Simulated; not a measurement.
# FH₅SSi₂: Born-Oppenheimer dynamics

What does FH₅SSi₂ do in its first 25 fs at constant energy, with the temperature set to 700 K?

Program: an electronic-structure code, Gaussian basis. Level of theory: BLYP/def2-SVP. These are calculated values, not measurements.

## 1. Structure used throughout

The structure was relaxed beforehand with PBE0-D4 in a triple-zeta def2 set.

SMILES `F[SiH2][SiH2]S`, 9 atoms, charge 0, spin multiplicity 1.

Atoms are counted from 1 here; the program's logs count them from 0.

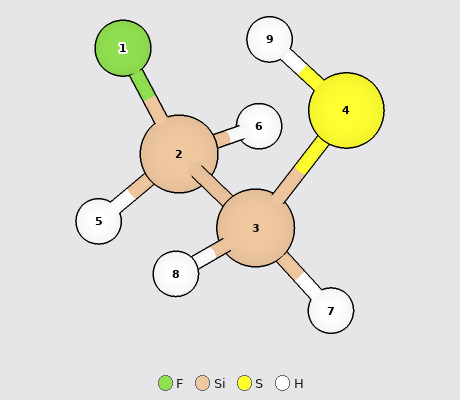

The structure; fluorine green, silicon light orange, sulfur yellow, hydrogen white; atoms are numbered from 1 in the order of the file.

## 2. The run

in.yaml

```yaml
crystal:
  periodic: [false, false, false]
  atoms:
    - {symbol: F, position_ang: [-1.222452, 1.451004, -1.017904]}
    - {symbol: Si, position_ang: [0.318073, 1.022591, -0.834759]}
    - {symbol: Si, position_ang: [0.331614, -1.012493, 0.326022]}
    - {symbol: S, position_ang: [-0.900455, -0.799616, 2.065710]}
    - {symbol: H, position_ang: [0.925268, 0.935015, -2.188929]}
    - {symbol: H, position_ang: [0.996332, 2.088128, -0.054034]}
    - {symbol: H, position_ang: [1.692516, -1.316829, 0.839242]}
    - {symbol: H, position_ang: [-0.112850, -2.135925, -0.543019]}
    - {symbol: H, position_ang: [-1.939546, -0.278074, 1.390572]}
basis:
  gaussian: {orbitals: def2-SVP}
hamiltonian: {xc: {name: BLYP}}
md: {timestep: 0.5 fs, n_steps: 50, ensemble: nve, temperature: 700, initial_velocities: maxwell_boltzmann, seed: 915}
```

The run is started by

```bash
$ dft run in.yaml --threads 2 --pin off --events-out ev --progress --plain --max-ram 4352MiB
```

The program printed:

```text
Functional definition: BLYP
  name "BLYP"
  cite "Becke, Phys. Rev. A 38, 3098 (1988) doi:10.1103/PhysRevA.38.3098"
  cite "Lee, Yang & Parr, Phys. Rev. B 37, 785 (1988) doi:10.1103/PhysRevB.37.785"
  parameter beta = 0.0042
  parameter a = 0.04918
  parameter b = 0.132
  parameter c = 0.2533
  parameter d = 0.349
  exchange = b88_x(beta = beta)
  correlation = lyp_c(a = a, b = b, c = c, d = d)
1035 factors; their error is unknown
mean field evaluation 1: about -29377.0151 eV, gradient 3.5e1 eV
mean field evaluation 2: about -29372.5989 eV, gradient 6.7e1 eV
mean field evaluation 4: about -29379.4096 eV, gradient 1.7e0 eV
mean field evaluation 8: about -29379.4225 eV, gradient 5.1e-2 eV
mean field evaluation 16: about -29379.3333 eV, gradient 2.0e-5 eV
mean field -29379.33328257 eV, -1079.6705841069 hartree, gradient 2.0e-5 eV, S^2 0.000000; 0 other end points of the search recorded, 0 dependent functions left out
the calculation of the forces begins
reference -29379.33362602 eV, -1079.6705967288 hartree; 29, 29 occupied and 64, 64 virtual orbitals, 1035 factors
md step     0: t =     0.00 fs  T =   700.0 K  F+E_penalty+E_count = -29379.33328257 eV  E_kin = 0.633374 eV  conserved = -29378.69990857 eV  (26 SCF iters)
these checks for a lower state are left out or cut short: starts, cluster_reference, orbital_swaps, neighbouring_geometries, increment
1035 factors; their error is unknown
mean field -29379.32008228 eV, -1079.6700990054 hartree, gradient 9.6e-6 eV, S^2 0.000000; 0 other end points of the search recorded, 0 dependent functions left out
the calculation of the forces begins
reference -29379.32042489 eV, -1079.6701115960 hartree; 29, 29 occupied and 64, 64 virtual orbitals, 1035 factors
md step     1: t =     0.50 fs  T =   685.5 K  F+E_penalty+E_count = -29379.32008228 eV  E_kin = 0.620293 eV  conserved = -29378.69978924 eV  (28 SCF iters)
these checks for a lower state are left out or cut short: starts, cluster_reference, orbital_swaps, neighbouring_geometries, increment
1035 factors; their error is unknown
mean field -29379.29475743 eV, -1079.6691683343 hartree, gradient 8.9e-6 eV, S^2 0.000000; 0 other end points of the search recorded, 0 dependent functions left out
the calculation of the forces begins
reference -29379.29509933 eV, -1079.6691808989 hartree; 29, 29 occupied and 64, 64 virtual orbitals, 1035 factors
md step     2: t =     1.00 fs  T =   657.8 K  F+E_penalty+E_count = -29379.29475743 eV  E_kin = 0.595236 eV  conserved = -29378.69952184 eV  (28 SCF iters)
[... from here on, the SCF cycles and remarks between the steps are left out ...]
md step     3: t =     1.50 fs  T =   621.8 K  F+E_penalty+E_count = -29379.26172445 eV  E_kin = 0.562581 eV  conserved = -29378.69914296 eV  (28 SCF iters)
md step     4: t =     2.00 fs  T =   583.9 K  F+E_penalty+E_count = -29379.22705511 eV  E_kin = 0.528321 eV  conserved = -29378.69873448 eV  (28 SCF iters)
md step     5: t =     2.50 fs  T =   551.3 K  F+E_penalty+E_count = -29379.19720126 eV  E_kin = 0.498798 eV  conserved = -29378.69840315 eV  (29 SCF iters)
md step     6: t =     3.00 fs  T =   529.5 K  F+E_penalty+E_count = -29379.17735717 eV  E_kin = 0.479113 eV  conserved = -29378.69824420 eV  (28 SCF iters)
md step     7: t =     3.50 fs  T =   521.3 K  F+E_penalty+E_count = -29379.17001677 eV  E_kin = 0.471714 eV  conserved = -29378.69830254 eV  (28 SCF iters)
md step     8: t =     4.00 fs  T =   525.8 K  F+E_penalty+E_count = -29379.17429979 eV  E_kin = 0.475748 eV  conserved = -29378.69855187 eV  (28 SCF iters)
md step     9: t =     4.50 fs  T =   538.7 K  F+E_penalty+E_count = -29379.18633326 eV  E_kin = 0.487424 eV  conserved = -29378.69890943 eV  (28 SCF iters)
md step    10: t =     5.00 fs  T =   554.0 K  F+E_penalty+E_count = -29379.20050123 eV  E_kin = 0.501231 eV  conserved = -29378.69927032 eV  (29 SCF iters)
md step    11: t =     5.50 fs  T =   565.3 K  F+E_penalty+E_count = -29379.21104261 eV  E_kin = 0.511497 eV  conserved = -29378.69954529 eV  (29 SCF iters)
md step    12: t =     6.00 fs  T =   567.8 K  F+E_penalty+E_count = -29379.21342523 eV  E_kin = 0.513739 eV  conserved = -29378.69968649 eV  (29 SCF iters)
md step    13: t =     6.50 fs  T =   558.6 K  F+E_penalty+E_count = -29379.20513017 eV  E_kin = 0.505442 eV  conserved = -29378.69968815 eV  (30 SCF iters)
md step    14: t =     7.00 fs  T =   537.4 K  F+E_penalty+E_count = -29379.18579877 eV  E_kin = 0.486222 eV  conserved = -29378.69957641 eV  (29 SCF iters)
md step    15: t =     7.50 fs  T =   505.6 K  F+E_penalty+E_count = -29379.15689754 eV  E_kin = 0.457512 eV  conserved = -29378.69938596 eV  (29 SCF iters)
md step    16: t =     8.00 fs  T =   466.4 K  F+E_penalty+E_count = -29379.12116930 eV  E_kin = 0.422012 eV  conserved = -29378.69915729 eV  (30 SCF iters)
md step    17: t =     8.50 fs  T =   423.4 K  F+E_penalty+E_count = -29379.08204079 eV  E_kin = 0.383119 eV  conserved = -29378.69892134 eV  (29 SCF iters)
md step    18: t =     9.00 fs  T =   380.7 K  F+E_penalty+E_count = -29379.04313533 eV  E_kin = 0.344436 eV  conserved = -29378.69869912 eV  (28 SCF iters)
md step    19: t =     9.50 fs  T =   342.0 K  F+E_penalty+E_count = -29379.00791495 eV  E_kin = 0.309409 eV  conserved = -29378.69850606 eV  (29 SCF iters)
md step    20: t =    10.00 fs  T =   310.6 K  F+E_penalty+E_count = -29378.97942354 eV  E_kin = 0.281071 eV  conserved = -29378.69835259 eV  (30 SCF iters)
md step    21: t =    10.50 fs  T =   289.4 K  F+E_penalty+E_count = -29378.96009243 eV  E_kin = 0.261843 eV  conserved = -29378.69824902 eV  (31 SCF iters)
md step    22: t =    11.00 fs  T =   280.0 K  F+E_penalty+E_count = -29378.95155937 eV  E_kin = 0.253353 eV  conserved = -29378.69820648 eV  (30 SCF iters)
md step    23: t =    11.50 fs  T =   283.2 K  F+E_penalty+E_count = -29378.95448773 eV  E_kin = 0.256254 eV  conserved = -29378.69823418 eV  (30 SCF iters)
md step    24: t =    12.00 fs  T =   298.5 K  F+E_penalty+E_count = -29378.96841447 eV  E_kin = 0.270076 eV  conserved = -29378.69833895 eV  (31 SCF iters)
md step    25: t =    12.50 fs  T =   324.0 K  F+E_penalty+E_count = -29378.99166740 eV  E_kin = 0.293149 eV  conserved = -29378.69851802 eV  (30 SCF iters)
md step    26: t =    13.00 fs  T =   356.6 K  F+E_penalty+E_count = -29379.02141998 eV  E_kin = 0.322661 eV  conserved = -29378.69875887 eV  (30 SCF iters)
md step    27: t =    13.50 fs  T =   392.2 K  F+E_penalty+E_count = -29379.05391040 eV  E_kin = 0.354873 eV  conserved = -29378.69903699 eV  (31 SCF iters)
md step    28: t =    14.00 fs  T =   426.1 K  F+E_penalty+E_count = -29379.08483665 eV  E_kin = 0.385516 eV  conserved = -29378.69932038 eV  (30 SCF iters)
md step    29: t =    14.50 fs  T =   453.5 K  F+E_penalty+E_count = -29379.10988871 eV  E_kin = 0.410320 eV  conserved = -29378.69956873 eV  (29 SCF iters)
md step    30: t =    15.00 fs  T =   470.4 K  F+E_penalty+E_count = -29379.12538224 eV  E_kin = 0.425644 eV  conserved = -29378.69973848 eV  (30 SCF iters)
md step    31: t =    15.50 fs  T =   474.3 K  F+E_penalty+E_count = -29379.12892819 eV  E_kin = 0.429137 eV  conserved = -29378.69979129 eV  (29 SCF iters)
md step    32: t =    16.00 fs  T =   464.6 K  F+E_penalty+E_count = -29379.12003730 eV  E_kin = 0.420339 eV  conserved = -29378.69969796 eV  (29 SCF iters)
md step    33: t =    16.50 fs  T =   443.3 K  F+E_penalty+E_count = -29379.10053348 eV  E_kin = 0.401081 eV  conserved = -29378.69945279 eV  (29 SCF iters)
md step    34: t =    17.00 fs  T =   415.0 K  F+E_penalty+E_count = -29379.07458158 eV  E_kin = 0.375494 eV  conserved = -29378.69908734 eV  (29 SCF iters)
md step    35: t =    17.50 fs  T =   386.2 K  F+E_penalty+E_count = -29379.04814624 eV  E_kin = 0.349472 eV  conserved = -29378.69867469 eV  (30 SCF iters)
md step    36: t =    18.00 fs  T =   364.2 K  F+E_penalty+E_count = -29379.02782585 eV  E_kin = 0.329507 eV  conserved = -29378.69831847 eV  (29 SCF iters)
md step    37: t =    18.50 fs  T =   354.9 K  F+E_penalty+E_count = -29379.01924663 eV  E_kin = 0.321124 eV  conserved = -29378.69812284 eV  (27 SCF iters)
md step    38: t =    19.00 fs  T =   361.8 K  F+E_penalty+E_count = -29379.02547584 eV  E_kin = 0.327323 eV  conserved = -29378.69815327 eV  (30 SCF iters)
md step    39: t =    19.50 fs  T =   384.2 K  F+E_penalty+E_count = -29379.04603609 eV  E_kin = 0.347628 eV  conserved = -29378.69840775 eV  (30 SCF iters)
md step    40: t =    20.00 fs  T =   417.9 K  F+E_penalty+E_count = -29379.07694093 eV  E_kin = 0.378124 eV  conserved = -29378.69881652 eV  (30 SCF iters)
md step    41: t =    20.50 fs  T =   455.9 K  F+E_penalty+E_count = -29379.11175942 eV  E_kin = 0.412491 eV  conserved = -29378.69926802 eV  (30 SCF iters)
md step    42: t =    21.00 fs  T =   490.3 K  F+E_penalty+E_count = -29379.14330550 eV  E_kin = 0.443653 eV  conserved = -29378.69965264 eV  (30 SCF iters)
md step    43: t =    21.50 fs  T =   514.4 K  F+E_penalty+E_count = -29379.16533607 eV  E_kin = 0.465442 eV  conserved = -29378.69989399 eV  (30 SCF iters)
md step    44: t =    22.00 fs  T =   523.6 K  F+E_penalty+E_count = -29379.17376615 eV  E_kin = 0.473804 eV  conserved = -29378.69996242 eV  (30 SCF iters)
md step    45: t =    22.50 fs  T =   516.5 K  F+E_penalty+E_count = -29379.16718425 eV  E_kin = 0.467313 eV  conserved = -29378.69987115 eV  (30 SCF iters)
md step    46: t =    23.00 fs  T =   494.1 K  F+E_penalty+E_count = -29379.14671896 eV  E_kin = 0.447064 eV  conserved = -29378.69965533 eV  (29 SCF iters)
md step    47: t =    23.50 fs  T =   459.9 K  F+E_penalty+E_count = -29379.11548611 eV  E_kin = 0.416119 eV  conserved = -29378.69936690 eV  (29 SCF iters)
md step    48: t =    24.00 fs  T =   418.6 K  F+E_penalty+E_count = -29379.07781186 eV  E_kin = 0.378755 eV  conserved = -29378.69905728 eV  (30 SCF iters)
md step    49: t =    24.50 fs  T =   375.4 K  F+E_penalty+E_count = -29379.03843547 eV  E_kin = 0.339665 eV  conserved = -29378.69877093 eV  (29 SCF iters)
these checks for a lower state are left out or cut short: starts, cluster_reference, orbital_swaps, neighbouring_geometries, increment
1035 factors; their error is unknown
mean field -29379.00180243 eV, -1079.6584024367 hartree, gradient 1.1e-5 eV, S^2 0.000000; 0 other end points of the search recorded, 0 dependent functions left out
the calculation of the forces begins
reference -29379.00214361 eV, -1079.6584149748 hartree; 29, 29 occupied and 64, 64 virtual orbitals, 1035 factors
1035 factors; their error is unknown
mean field evaluation 416: about -29379.0018 eV, gradient 2.5e-2 eV
mean field -29379.00180243 eV, -1079.6584024367 hartree, gradient 1.1e-5 eV, S^2 0.000000; 1 other end points of the search recorded, 0 dependent functions left out
the calculation of the forces begins
reference -29379.00214361 eV, -1079.6584149748 hartree; 29, 29 occupied and 64, 64 virtual orbitals, 1035 factors
md step    50: t =    25.00 fs  T =   335.2 K  F+E_penalty+E_count = -29379.00180243 eV  E_kin = 0.303262 eV  conserved = -29378.69854052 eV  (27 SCF iters)
Total energy: -29379.00214361 eV, -1079.6584149748 hartree
Atom 0 at    -1.265149     1.590855    -1.164569 Å, force     0.836114    -0.830089     0.374689 eV/Å
Atom 1 at     0.275422     1.014001    -0.778455 Å, force     0.088641     1.794483    -0.217570 eV/Å
Atom 2 at     0.401976    -1.119797     0.284393 Å, force    -0.670823    -0.636495     0.700786 eV/Å
Atom 3 at    -0.900050    -0.761253     2.131925 Å, force     1.023635    -0.278885    -0.640720 eV/Å
Atom 4 at     1.065059     1.163864    -2.103555 Å, force    -0.272845    -0.211586     0.627802 eV/Å
Atom 5 at     0.814305     2.091653     0.264551 Å, force    -0.277363    -0.993331    -0.769388 eV/Å
Atom 6 at     1.794451    -1.485986     0.809304 Å, force    -0.403055     0.250145    -0.337900 eV/Å
Atom 7 at    -0.207232    -2.336389    -0.500041 Å, force     0.470836     0.808676     0.387154 eV/Å
Atom 8 at    -1.885105    -0.767789     1.222957 Å, force    -0.795138     0.097082    -0.124855 eV/Å
Dipole moment:     0.247615    -0.246147    -0.148043 e Å
```

Run time: 78 s. Hardware: 2 threads of Arm Neoverse V1, shared host.

## 3. Frames and traces

Every 4 steps, with energies from the start:

| time (fs) | T (K) | potential (meV) | conserved (meV) | Si2–H6 (Å) |
| --- | --- | --- | --- | --- |
| 0.0 | 700 | 0.0 | 0.00 | 1.485 |
| 2.0 | 584 | 106.2 | 1.17 | 1.419 |
| 4.0 | 526 | 159.0 | 1.36 | 1.417 |
| 6.0 | 568 | 119.9 | 0.22 | 1.480 |
| 8.0 | 466 | 212.1 | 0.75 | 1.560 |
| 10.0 | 311 | 353.9 | 1.56 | 1.611 |
| 12.0 | 298 | 364.9 | 1.57 | 1.609 |
| 14.0 | 426 | 248.4 | 0.59 | 1.555 |
| 16.0 | 465 | 213.2 | 0.21 | 1.475 |
| 18.0 | 364 | 305.5 | 1.59 | 1.415 |
| 20.0 | 418 | 256.3 | 1.09 | 1.422 |
| 22.0 | 524 | 159.5 | -0.05 | 1.489 |
| 24.0 | 419 | 255.5 | 0.85 | 1.566 |

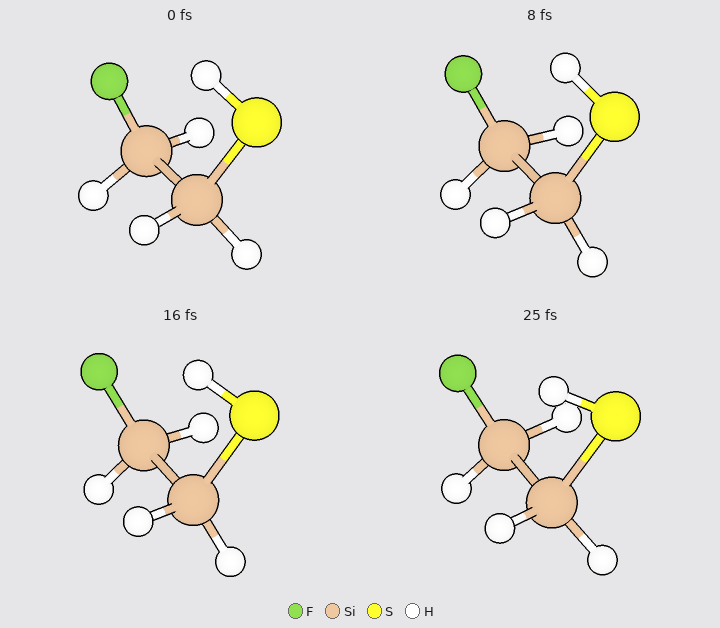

Four frames; sticks are those of the first frame.

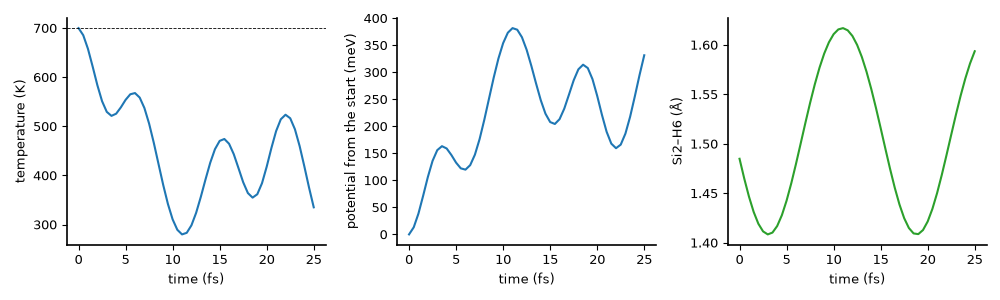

Temperature (the set value dashed), potential energy and the bond that swings most.

Positions (Å) and forces (eV/Å) at 25.0 fs:

```xyz
9

F    -1.265    1.591   -1.165    0.836   -0.830    0.375
Si    0.275    1.014   -0.778    0.089    1.794   -0.218
Si    0.402   -1.120    0.284   -0.671   -0.636    0.701
S    -0.900   -0.761    2.132    1.024   -0.279   -0.641
H     1.065    1.164   -2.104   -0.273   -0.212    0.628
H     0.814    2.092    0.265   -0.277   -0.993   -0.769
H     1.794   -1.486    0.809   -0.403    0.250   -0.338
H    -0.207   -2.336   -0.500    0.471    0.809    0.387
H    -1.885   -0.768    1.223   -0.795    0.097   -0.125
```

## 4. Summary of results

| quantity | value |
| --- | --- |
| length | 50 steps of 0.5 fs |
| temperature, first and last frame | 700, 335 K |
| temperature, second half | mean 426 K, from 324 to 524 K |
| swing of the potential | 382 meV |
| largest change of the conserved energy | 1.79 meV |
| range of Si2–H6 | 1.408 to 1.617 Å |

The temperature starts at 700 K and ranges from 280 to 700 K; in so small a system it swings widely. The conserved energy moves by 1.79 meV, 0.5 % of the potential's swing, so the step is short enough for this stretch. Si2–H6 swings most, by 0.21 Å; no bond breaks. A run of 25 fs gives no averages.
